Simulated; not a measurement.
# interstitial H in SiO2: molecular dynamics

Purpose: to see whether the interstitial stays in its void or moves on. The start is relaxed first. Runs: 230 steps of 0.5 fs under a Langevin thermostat at 600 K; 230 steps of 0.75 fs at constant energy, with velocities drawn for 840 K. The host cell (P4_2/mnm) has 24 atoms; the extra atom is the last.

Program: an electronic-structure code. Level of theory: DFT PBE+D3(BJ), plane waves, PAW, scalar-relativistic, collinear spin. These are calculated values, not measurements.

### 1 Starting point

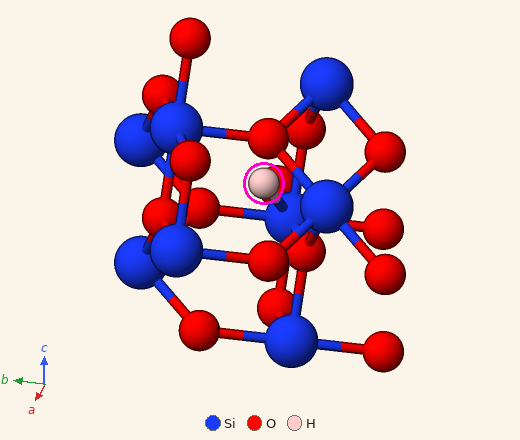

The starting structure, seen from a free direction (silicon blue, oxygen red, hydrogen pink). Each atom of the cell is drawn once, at one copy chosen for all pictures, so bonds across the cell's faces may be missing. Ringed: H25.

Its coordinates follow in the input file.

### 2 Relaxing the start

Input file input.yaml:

```yaml
accuracy: low
crystal:
  lattice:
    - [-4.1246, -4.1246, 0.0]
    - [4.1246, -4.1246, 0.0]
    - [0.0, 0.0, 5.2948]
  atoms:
    - { symbol: Si, position: [0.5, 0.5, 0.0] }
    - { symbol: Si, position: [0.0, 0.5, 0.25] }
    - { symbol: O, position: [0.1943, 0.5, 0.0] }
    - { symbol: O, position: [0.0, 0.1943, 0.25] }
    - { symbol: O, position: [0.8057, 0.5, 0.0] }
    - { symbol: O, position: [0.0, 0.8057, 0.25] }
    - { symbol: Si, position: [0.5, 0.5, 0.5] }
    - { symbol: Si, position: [0.0, 0.5, 0.75] }
    - { symbol: O, position: [0.1943, 0.5, 0.5] }
    - { symbol: O, position: [0.0, 0.1943, 0.75] }
    - { symbol: O, position: [0.8057, 0.5, 0.5] }
    - { symbol: O, position: [0.0, 0.8057, 0.75] }
    - { symbol: Si, position: [0.0, 0.0, 0.0] }
    - { symbol: Si, position: [0.5, 0.0, 0.25] }
    - { symbol: O, position: [0.6943, 0.0, 0.0] }
    - { symbol: O, position: [0.5, 0.6943, 0.25] }
    - { symbol: O, position: [0.3057, 0.0, 0.0] }
    - { symbol: O, position: [0.5, 0.3057, 0.25] }
    - { symbol: Si, position: [0.0, 0.0, 0.5] }
    - { symbol: Si, position: [0.5, 0.0, 0.75] }
    - { symbol: O, position: [0.6943, 0.0, 0.5] }
    - { symbol: O, position: [0.5, 0.6943, 0.75] }
    - { symbol: O, position: [0.3057, 0.0, 0.5] }
    - { symbol: O, position: [0.5, 0.3057, 0.75] }
    - { symbol: H, position: [0.7689337, 0.645502, 0.7355858], spin: 1.0 }
magnetization:
  spin_polarized: true
basis:
  ecutwfc: 420.0
kpoints:
  mp_grid: { grid: [2, 2, 2] }
hamiltonian:
  xc: pbe
  dispersion: d3bj
  pseudopotentials: { kind: paw, paw: { folder: soft_1 } }
scf:
  occupations: { method: fermi_dirac, width: 0.05 }
  lower_state_search: "off"
relax:
  f_tol: 0.08
  max_steps: 25
  adjacent_minimum: "off"
```

Launch:

```sh
$ dft run input.yaml --threads 2 --pin off --max-ram 5120MiB --backend cpu --events-out ev --progress --plain --runs-dir out
```

The log of the run (excerpt; [...] marks lines left out):

```text
Warning: RAYON_NUM_THREADS=2 ignored (pool sized by the plan → 2); use --threads N
[...]
Pseudopotentials: kind: paw
Pseudopotential: Si, paw, valence charge 4, recommended cutoff 420 eV (normal), <dir>
Pseudopotential: O, paw, valence charge 6, recommended cutoff 420 eV (normal), <dir>
Pseudopotential: H, paw, valence charge 1, recommended cutoff 420 eV (normal), <dir>
Functional definition: PBE
[...]
Crystal: 25 atoms, lattice volume = 180.154 Å³
Basis set: ecut = 420 eV, 3517 PW (Γ), exchange–correlation on 80×80×72 points (8 copies of the dense FFT grid, shifted against one another)
Bands: 90, of which v1, the nominal top of the filled ones, is band 65 counted from 1 (64 counted from 0)
Symmetry: 1 space group operations
[...]
relax step   2: F+E_penalty+E_count = -14203.67240673 eV  Δ(F+E_penalty+E_count) = -5.994e-1 eV  max|allowed force component| = 1.730e0 eV/Å  Δτ_max = 0.0899 Å  (5 SCF iters, dr2 threshold 1.00e-4 eV, accepted)
[...]
relax step   3: F+E_penalty+E_count = -14204.05392502 eV  Δ(F+E_penalty+E_count) = -3.815e-1 eV  max|allowed force component| = 4.049e-1 eV/Å  Δτ_max = 0.1938 Å  (6 SCF iters, dr2 threshold 1.00e-4 eV, accepted)
[...]
spin=Collinear: Resta preconditioning applied to the charge; magnetization (m = ρ↑ − ρ↓) channel mixes plain (no charge-response kernel on spin).
[...]
SCF iter   3: F=—  HF=-14204.147429 eV  |F-HF|=—  |Δ(HF+E_count)|=   1.98e-3  Δρ=5.60e-4 (↑4.67e-4 ↓5.60e-4)  dr2=1.01e-3  dr2_m=1.07e-4  M=1.000 μB ∫|m|=1.043 μB  β_m=0.63  ethr=5.66e-5  ⟨swp⟩=2.5  Hψ=2037  notcnv=0  defer=285
```

### 3 The output, continued: start relaxed

Output, continued:

```text
SCF iter   4: F=—  HF=-14204.147974 eV  |F-HF|=—  |Δ(HF+E_count)|=   5.45e-4  Δρ=2.55e-4 (↑2.46e-4 ↓2.55e-4)  dr2=1.13e-4  dr2_m=5.46e-5  M=1.000 μB ∫|m|=1.043 μB  β_m=0.82  ethr=7.80e-7  ⟨swp⟩=2.0  Hψ=2199  notcnv=0  defer=286
SCF iter   5: F=—  HF=-14204.148226 eV  |F-HF|=—  |Δ(HF+E_count)|=   2.52e-4  Δρ=6.62e-5 (↑6.62e-5 ↓6.29e-5)  dr2=1.18e-5  dr2_m=2.75e-6  M=1.000 μB ∫|m|=1.043 μB  β_m=0.78  ethr=8.74e-8  ⟨swp⟩=2.8  Hψ=2223  notcnv=0  defer=286
iter 6 did not close the SCF: its close was put off for a magnetic moment that had not settled (scf_convergence_deferred on its scf_iter line)
SCF iter   6: F=-14204.148235 eV  HF=-14204.148235 eV  |F-HF|=4.75e-7  |Δ(HF+E_count)|=   8.80e-6  Δρ=2.31e-5 (↑2.09e-5 ↓2.31e-5)  dr2=1.69e-6  dr2_m=2.76e-7  M=1.000 μB ∫|m|=1.043 μB  β_m=0.79  ethr=7.94e-9  ⟨swp⟩=4.2  Hψ=4299  notcnv=0
SCF iter   7: F=-14204.148235 eV  HF=-14204.148235 eV  |F-HF|=5.25e-8  |Δ(HF+E_count)|=   3.88e-7  Δρ=8.88e-6 (↑7.95e-6 ↓8.88e-6)  dr2=2.41e-7  dr2_m=4.33e-8  M=1.000 μB ∫|m|=1.043 μB  ethr=1.31e-9  ⟨swp⟩=1.8  Hψ=4010  notcnv=0
SCF 4 converged in 7 iterations: F = -14204.148235 eV  dr2 = 2.41e-7
relax step   4: F+E_penalty+E_count = -14204.14823540 eV  Δ(F+E_penalty+E_count) = -9.431e-2 eV  max|allowed force component| = 3.870e-1 eV/Å  Δτ_max = 0.2000 Å  (7 SCF iters, dr2 threshold 1.02e-5 eV, accepted)
SCF iter   1: F=—  HF=-14204.202430 eV  |F-HF|=—  |Δ(HF+E_count)|=         —  Δρ=6.31e-3 (↑6.31e-3 ↓3.85e-3)  dr2=8.92e-2  dr2_m=9.34e-3  M=1.000 μB ∫|m|=1.044 μB  β_m=0.30  ethr=7.21e-4  ⟨swp⟩=4.9  Hψ=3670  notcnv=0  defer=288
preconditioner: auto → Resta (q_TF=auto, 2.581 Å⁻¹)  ε∞=3.7  [insulator: Δε(μ)=1.543 eV  Ē_g=19.235 eV  σ=0.050 eV  W_gap=1.00  n_scr=48 (ndim 8)  ℏωp=31.4 eV  f_vac=0.000  D(μ)=0.00/eV (n_scr^D=0)  ε∞_Penn≈3.7]
spin=Collinear: Resta preconditioning applied to the charge; magnetization (m = ρ↑ − ρ↓) channel mixes plain (no charge-response kernel on spin).
SCF iter   2: F=—  HF=-14204.196206 eV  |F-HF|=—  |Δ(HF+E_count)|=   6.22e-3  Δρ=4.56e-3 (↑4.56e-3 ↓2.85e-3)  dr2=4.83e-2  dr2_m=4.78e-3  M=1.000 μB ∫|m|=1.043 μB  β_m=0.65  ethr=6.91e-5  ⟨swp⟩=1.6  Hψ=1675  notcnv=0  defer=298
SCF iter   3: F=—  HF=-14204.192260 eV  |F-HF|=—  |Δ(HF+E_count)|=   3.95e-3  Δρ=4.79e-4 (↑4.57e-4 ↓4.79e-4)  dr2=8.17e-4  dr2_m=3.15e-5  M=1.000 μB ∫|m|=1.042 μB  β_m=0.66  ethr=3.74e-5  ⟨swp⟩=2.0  Hψ=2040  notcnv=0  defer=298
SCF iter   4: F=—  HF=-14204.192379 eV  |F-HF|=—  |Δ(HF+E_count)|=   1.19e-4  Δρ=2.20e-4 (↑1.77e-4 ↓2.20e-4)  dr2=1.05e-4  dr2_m=1.55e-5  M=1.000 μB ∫|m|=1.042 μB  β_m=0.80  ethr=6.34e-7  ⟨swp⟩=2.0  Hψ=2113  notcnv=0  defer=298
SCF iter   5: F=—  HF=-14204.192483 eV  |F-HF|=—  |Δ(HF+E_count)|=   1.03e-4  Δρ=4.13e-5 (↑4.13e-5 ↓3.86e-5)  dr2=4.69e-6  dr2_m=9.30e-7  M=1.000 μB ∫|m|=1.042 μB  β_m=0.82  ethr=8.12e-8  ⟨swp⟩=2.0  Hψ=2145  notcnv=0  defer=298
SCF iter   6: F=-14204.192487 eV  HF=-14204.192487 eV  |F-HF|=1.22e-7  |Δ(HF+E_count)|=   4.31e-6  Δρ=1.63e-5 (↑1.61e-5 ↓1.63e-5)  dr2=9.08e-7  dr2_m=1.13e-7  M=1.000 μB ∫|m|=1.042 μB  ethr=3.64e-9  ⟨swp⟩=4.0  Hψ=4118  notcnv=0
SCF 5 converged in 6 iterations: F = -14204.192487 eV  dr2 = 9.08e-7
relax step   5: F+E_penalty+E_count = -14204.19248672 eV  Δ(F+E_penalty+E_count) = -4.425e-2 eV  max|allowed force component| = 1.016e-1 eV/Å  Δτ_max = 0.1206 Å  (6 SCF iters, dr2 threshold 9.36e-6 eV, accepted)
SCF iter   1: F=—  HF=-14204.194701 eV  |F-HF|=—  |Δ(HF+E_count)|=         —  Δρ=5.51e-4 (↑5.51e-4 ↓5.14e-4)  dr2=1.21e-3  dr2_m=1.19e-5  M=1.000 μB ∫|m|=1.042 μB  β_m=0.30  ethr=9.09e-6  ⟨swp⟩=2.6  Hψ=2970  notcnv=0  defer=300
preconditioner: auto → Resta (q_TF=auto, 2.581 Å⁻¹)  ε∞=3.7  [insulator: Δε(μ)=1.561 eV  Ē_g=19.236 eV  σ=0.050 eV  W_gap=1.00  n_scr=48 (ndim 8)  ℏωp=31.4 eV  f_vac=0.000  D(μ)=0.00/eV (n_scr^D=0)  ε∞_Penn≈3.7]
spin=Collinear: Resta preconditioning applied to the charge; magnetization (m = ρ↑ − ρ↓) channel mixes plain (no charge-response kernel on spin).
SCF iter   2: F=—  HF=-14204.194533 eV  |F-HF|=—  |Δ(HF+E_count)|=   1.68e-4  Δρ=3.97e-4 (↑3.97e-4 ↓3.71e-4)  dr2=6.33e-4  dr2_m=6.35e-6  M=1.000 μB ∫|m|=1.042 μB  β_m=0.65  ethr=9.34e-7  ⟨swp⟩=1.1  Hψ=1728  notcnv=0  defer=300
SCF iter   3: F=—  HF=-14204.194389 eV  |F-HF|=—  |Δ(HF+E_count)|=   1.44e-4  Δρ=5.04e-5 (↑4.96e-5 ↓5.04e-5)  dr2=1.02e-5  dr2_m=8.85e-8  M=1.000 μB ∫|m|=1.042 μB  β_m=0.74  ethr=4.91e-7  ⟨swp⟩=2.0  Hψ=2012  notcnv=0  defer=300
SCF iter   4: F=—  HF=-14204.194388 eV  |F-HF|=—  |Δ(HF+E_count)|=   1.01e-6  Δρ=1.88e-5 (↑1.71e-5 ↓1.88e-5)  dr2=1.44e-6  dr2_m=2.76e-8  M=1.000 μB ∫|m|=1.042 μB  β_m=0.82  ethr=7.89e-9  ⟨swp⟩=2.1  Hψ=2042  notcnv=0  defer=300
SCF iter   5: F=—  HF=-14204.194388 eV  |F-HF|=—  |Δ(HF+E_count)|=   6.92e-8  Δρ=6.01e-6 (↑6.01e-6 ↓5.86e-6)  dr2=1.68e-7  dr2_m=1.62e-9  M=1.000 μB ∫|m|=1.042 μB  β_m=0.75  ethr=1.12e-9  ⟨swp⟩=2.0  Hψ=2168  notcnv=0  defer=300
SCF iter   6: F=-14204.194388 eV  HF=-14204.194388 eV  |F-HF|=1.02e-9  |Δ(HF+E_count)|=   2.03e-8  Δρ=1.88e-6 (↑1.87e-6 ↓1.88e-6)  dr2=1.32e-8  dr2_m=4.36e-10  M=1.000 μB ∫|m|=1.042 μB  ethr=7.75e-11  ⟨swp⟩=4.0  Hψ=4174  notcnv=0
SCF 6 converged in 6 iterations: F = -14204.194388 eV  dr2 = 1.32e-8
relax step   6: F+E_penalty+E_count = -14204.19438778 eV  Δ(F+E_penalty+E_count) = -1.901e-3 eV  max|allowed force component| = 1.575e-2 eV/Å  Δτ_max = 0.0076 Å  (6 SCF iters, accepted)
SCF converged after 6 iterations
Magnetization: 1.0000 μB (65.0000 up, 64.0000 down)
Absolute magnetization: 1.0422 μB (∫|ρ↑−ρ↓|, with the PAW one-centre terms)
Spin contamination: 0.0019 ħ² per cell (⟨S²⟩ above its minimum at these occupations)
Per-site moments (μB) at R_I (Å): [(0.00036486978552900966, 0.7160112319056463), (0.002476624061084761, 0.7154383522054794), (0.001104141374565296, 0.7154383522054794), (0.002855478128378232, 0.7159841363271394), (0.02282158381098495, 0.7186748104207403), (-0.00015520132376783263, 0.7227948784364301), (0.000364934454639501, 0.7160086637845267), (0.00015543883537527488, 0.7218488942025482), (0.00110457462965537, 0.7154389403817911), (-0.0003608821022464593, 0.7202309746271832), (0.02281661842148652, 0.7186825625900399), (0.08828710007165565, 0.6977740999164935), (0.0003645801984802569, 0.7159841363271394), (0.0024723476558219247, 0.7154163567890068), (0.022764814719161315, 0.7186947828532169), (-0.00015525779939110562, 0.7227724046983366), (0.0011058252430201343, 0.7154223115651871), (0.0028525543031248015, 0.7160086637845267), (0.0003648862849070141, 0.7159910125825588), (0.0001524065455689715, 0.7218218668793199), (0.022761625238257, 0.7186959174996692), (0.08823901917124667, 0.6977715555510733), (0.0011063330075561353, 0.7154163567890068), (-0.000361286325869763, 0.7202362595205873), (0.5081562837654827, 0.6977715555510733)]
Free energy (F): -14204.194388 eV
Harris-Foulkes:  -14204.194388 eV  (|F-HF|=1.02e-9)
Internal energy: -14204.194388 eV  (E = F + TS)
E sigma→0 (E₀):  -14204.194388 eV
Entropy (-TS):   -0.000000 eV (-0.000 meV/atom)
Fermi energy:    15.883663 eV
--- Per-component energies (eV) ---
  E_band       = 336.667444
  E_kinetic    = 3196.603909
  E_local      = -4671.322902  (includes V_loc(G=0)·N_el)
  E_nonlocal   = 1006.968655
  E_hartree    = 1721.570255
  E_xc         = -1639.051283
  E_vxc        = -1903.079582  (∫ρ·V_xc dr)
  E_paw        = -6718.870404  (= ΣΔE_a)
  E_vpaw       = -735.654351  (= ΣTr[D̂ρ^β])
  E_aug_tail   = 0.011974  (compensation charges beyond the density's cutoff)
  E_ewald      = -7093.882784
  E_disp       = -6.221807  (pairwise vdW)
  E_smearing   = -0.000000  (= −TS)
  E_closure    = -0.000000  (closes the sum)
  Σ components = -14204.194388   (vs F -14204.194388, Δ=0.00e0)
--- Forces (eV/Å), atoms counted from 1 ---
  atom   1  Si     0.00721641     0.00422164     0.00233233
  atom   2  Si    -0.00369238    -0.01574381     0.00021927
  atom   3  O     -0.00258928     0.00037525     0.00221944
  atom   4  O     -0.00281064     0.00957746     0.00034566
  atom   5  O     -0.00957153    -0.00209176    -0.00338553
  atom   6  O      0.00046871     0.00245702    -0.00025116
  atom   7  Si     0.00637911     0.00441690    -0.00169657
  atom   8  Si     0.00424952     0.00883531     0.00058665
  atom   9  O     -0.00263344    -0.00015736    -0.00195272
  atom  10  O      0.00263042    -0.00453844    -0.00056257
  atom  11  O     -0.00913428    -0.00128400     0.00293121
  atom  12  O      0.00079364     0.01032404     0.00009068
  atom  13  Si    -0.00890394    -0.00454440     0.00165391
  atom  14  Si     0.00305071     0.01453906    -0.00012951
  atom  15  O      0.00969274     0.00226936    -0.00437912
  atom  16  O      0.00149896    -0.00107893    -0.00048436
  atom  17  O      0.00347544    -0.00107770     0.00119086
  atom  18  O      0.00351479    -0.00967941    -0.00012937
  atom  19  Si    -0.00782327    -0.00434856    -0.00107498
  atom  20  Si    -0.00757246    -0.00916536     0.00012714
  atom  21  O      0.00937350     0.00159475     0.00375203
  atom  22  O     -0.00068473    -0.01001319     0.00023271
  atom  23  O      0.00331653    -0.00053079    -0.00126441
  atom  24  O     -0.00118987     0.00573614    -0.00040106
  atom  25  H      0.00089397     0.00004514     0.00002510
  max |Σ_I F_I| component: 1.38e-4 eV/Å
--- Relaxed structure (6 steps of the walk, 6 accepted, 0 SCFs on fresh bases) ---
  F+E_penalty+E_count = -14204.19438778 eV   max|allowed force component| = 1.575e-2 eV/Å
  atoms:
    - { symbol: Si, position: [0.49519098085450447, 0.494682337244762, 0.000272107783998779] }
    - { symbol: Si, position: [-0.0028166598590280145, 0.49413610322332985, 0.24941930403057824] }
    - { symbol: O, position: [0.19254280469725468, 0.4874874215773983, 0.0025867258258064196] }
    - { symbol: O, position: [-0.0023614654286860104, 0.19016072373062629, 0.24941997032797228] }
    - { symbol: O, position: [0.8022662680068448, 0.496044945970736, 0.00010408529153983079] }
    - { symbol: O, position: [0.004847030595317381, 0.7992552161771243, 0.2494242602740046] }
    - { symbol: Si, position: [0.4951881390563624, 0.49468603061246597, 0.49857139590420235] }
    - { symbol: Si, position: [-0.00015635521558340915, 0.4952177741235211, 0.7494182417428379] }
    - { symbol: O, position: [0.19254128126163567, 0.4874795343584781, 0.49625344496934237] }
    - { symbol: O, position: [-0.0009366230151292704, 0.191132627517747, 0.7494261933602229] }
    - { symbol: O, position: [0.8022703746439881, 0.49604689522041623, 0.4987430855137055] }
    - { symbol: O, position: [0.03511639821911189, 0.802772752057245, 0.7494203117790723] }
    - { symbol: Si, position: [0.006306409274367185, -0.003031503678160117, 0.0002723091163204238] }
    - { symbol: Si, position: [0.5043256104345162, -0.0024978594854331293, 0.24942667401395785] }
    - { symbol: O, position: [0.6992443057199302, -0.0044150389025103265, 0.00010100419098913997] }
    - { symbol: O, position: [0.4966960776346818, 0.692383742957428, 0.24942697588530255] }
    - { symbol: O, position: [0.30896863374426425, 0.004145314583509918, 0.0026012724943863526] }
    - { symbol: O, position: [0.5038744092610516, 0.30147830318783303, 0.24942432351131213] }
    - { symbol: Si, position: [0.006313252002956168, -0.0030335140061840717, 0.49856959301885234] }
    - { symbol: Si, position: [0.5016391319855286, -0.0035475037617367644, 0.7494258823707125] }
    - { symbol: O, position: [0.6992424596311484, -0.004416806604366774, 0.49875476453970474] }
    - { symbol: O, position: [0.46641451240734333, 0.6888832289886073, 0.7494202725914801] }
    - { symbol: O, position: [0.3089696967642826, 0.004155758202683213, 0.49624913704985013] }
    - { symbol: O, position: [0.5024723997739337, 0.300516019883761, 0.7494262135784224] }
    - { symbol: H, position: [0.7507746275494025, 0.7457794968207176, 0.7494282508354244] }
```

Wall time 36 s (2 threads of Arm Neoverse V2, shared host); peak memory 0.58 GiB.

Step by step:

```tsv
step	energy from step 1 (eV/cell)	largest force component (eV/Å)
1	0.0000	3.3123
2	-0.5994	1.7300
3	-0.9809	0.4049
4	-1.0753	0.3870
5	-1.1195	0.1016
6	-1.1214	0.0157
```

Step 1 is the start.

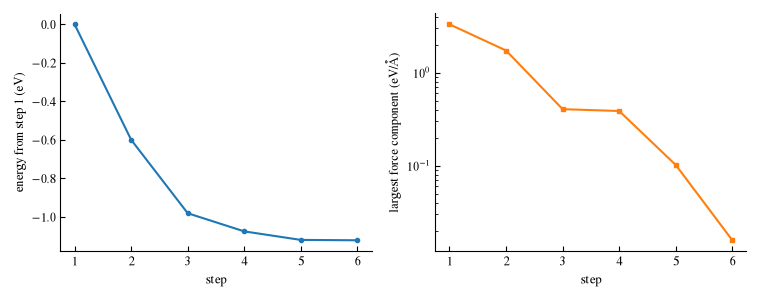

How energy and force went from step to step.

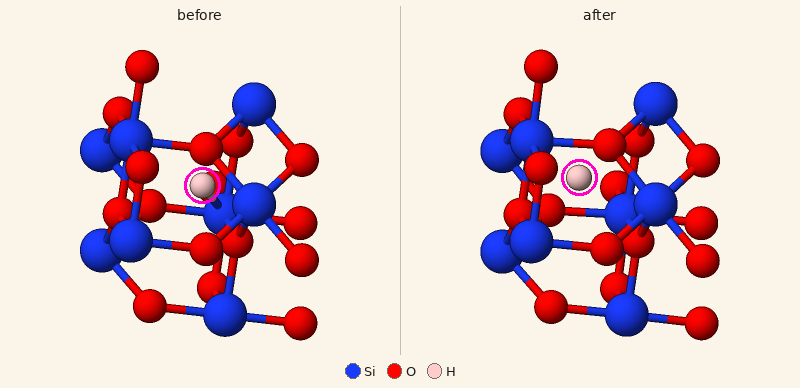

The structure before (left) and after (right), drawn at the same scale. Each atom of the cell is drawn once, at one copy chosen for all pictures, so bonds across the cell's faces may be missing.

Largest move: H25, 0.60 Å.

### 4 Run 1

230 steps of 0.5 fs under a Langevin thermostat at 600 K, from the relaxed start.

Input file input.yaml:

```yaml
accuracy: low
crystal:
  lattice:
    - [-4.1246, -4.1246, 0.0]
    - [4.1246, -4.1246, 0.0]
    - [0.0, 0.0, 5.2948]
  atoms:
    - { symbol: Si, position: [0.49519098, 0.49468234, 0.00027211] }
    - { symbol: Si, position: [-0.00281666, 0.4941361, 0.2494193] }
    - { symbol: O, position: [0.1925428, 0.48748742, 0.00258673] }
    - { symbol: O, position: [-0.00236147, 0.19016072, 0.24941997] }
    - { symbol: O, position: [0.80226627, 0.49604495, 0.00010409] }
    - { symbol: O, position: [0.00484703, 0.79925522, 0.24942426] }
    - { symbol: Si, position: [0.49518814, 0.49468603, 0.4985714] }
    - { symbol: Si, position: [-0.00015636, 0.49521777, 0.74941824] }
    - { symbol: O, position: [0.19254128, 0.48747953, 0.49625344] }
    - { symbol: O, position: [-0.00093662, 0.19113263, 0.74942619] }
    - { symbol: O, position: [0.80227037, 0.4960469, 0.49874309] }
    - { symbol: O, position: [0.0351164, 0.80277275, 0.74942031], spin: 0.09 }
    - { symbol: Si, position: [0.00630641, -0.0030315, 0.00027231] }
    - { symbol: Si, position: [0.50432561, -0.00249786, 0.24942667] }
    - { symbol: O, position: [0.69924431, -0.00441504, 0.000101] }
    - { symbol: O, position: [0.49669608, 0.69238374, 0.24942698] }
    - { symbol: O, position: [0.30896863, 0.00414531, 0.00260127] }
    - { symbol: O, position: [0.50387441, 0.3014783, 0.24942432] }
    - { symbol: Si, position: [0.00631325, -0.00303351, 0.49856959] }
    - { symbol: Si, position: [0.50163913, -0.0035475, 0.74942588] }
    - { symbol: O, position: [0.69924246, -0.00441681, 0.49875476] }
    - { symbol: O, position: [0.46641451, 0.68888323, 0.74942027], spin: 0.09 }
    - { symbol: O, position: [0.3089697, 0.00415576, 0.49624914] }
    - { symbol: O, position: [0.5024724, 0.30051602, 0.74942621] }
    - { symbol: H, position: [0.75077463, 0.7457795, 0.74942825], spin: 0.51 }
magnetization:
  spin_polarized: true
basis:
  ecutwfc: 420.0
kpoints:
  mp_grid: { grid: [2, 2, 2] }
hamiltonian:
  xc: pbe
  dispersion: d3bj
  pseudopotentials: { kind: paw, paw: { folder: soft_1 } }
scf:
  occupations: { method: fermi_dirac, width: 0.05 }
  lower_state_search: "off"
md:
  timestep: 0.5
  n_steps: 230
  ensemble: nvt_langevin
  temperature: 600.0
  initial_velocities: maxwell_boltzmann
  seed: 697895
  friction: 0.005
```

Launch:

```sh
$ dft run input.yaml --threads 2 --pin off --max-ram 5120MiB --backend cpu --events-out ev --progress --plain --runs-dir out
```

The log of the run (excerpt; [...] marks lines left out):

```text
Warning: md: disabling space-group detection — thermal motion breaks the input geometry's symmetry, so no spatial operation reduces the k-mesh or symmetrises the density; time reversal is kept, so that k and −k are solved as one point where they differ and the mesh holds both, and exact [...]
Warning: RAYON_NUM_THREADS=2 ignored (pool sized by the plan → 2); use --threads N
[...]
[... 3 set-up lines as earlier in the session ...]
[...]
md step     3: t =     1.50 fs  T =   527.2 K  F+E_penalty+E_count = -14204.12037869 eV  E_kin = 1.703753 eV  (6 SCF iters, 3 dispersion substeps)
[...]
md step     6: t =     3.00 fs  T =   478.0 K  F+E_penalty+E_count = -14203.91493900 eV  E_kin = 1.544540 eV  (6 SCF iters, 3 dispersion substeps)
[...]
md step     9: t =     4.50 fs  T =   401.2 K  F+E_penalty+E_count = -14203.63145379 eV  E_kin = 1.296629 eV  (5 SCF iters, 3 dispersion substeps)
md step    10: t =     5.00 fs  T =   364.5 K  F+E_penalty+E_count = -14203.53397419 eV  E_kin = 1.177721 eV  (5 SCF iters, 3 dispersion substeps)
md step    11: t =     5.50 fs  T =   343.8 K  F+E_penalty+E_count = -14203.44040911 eV  E_kin = 1.111095 eV  (5 SCF iters, 3 dispersion substeps)
```

(Part 1 of 3 ends here.)
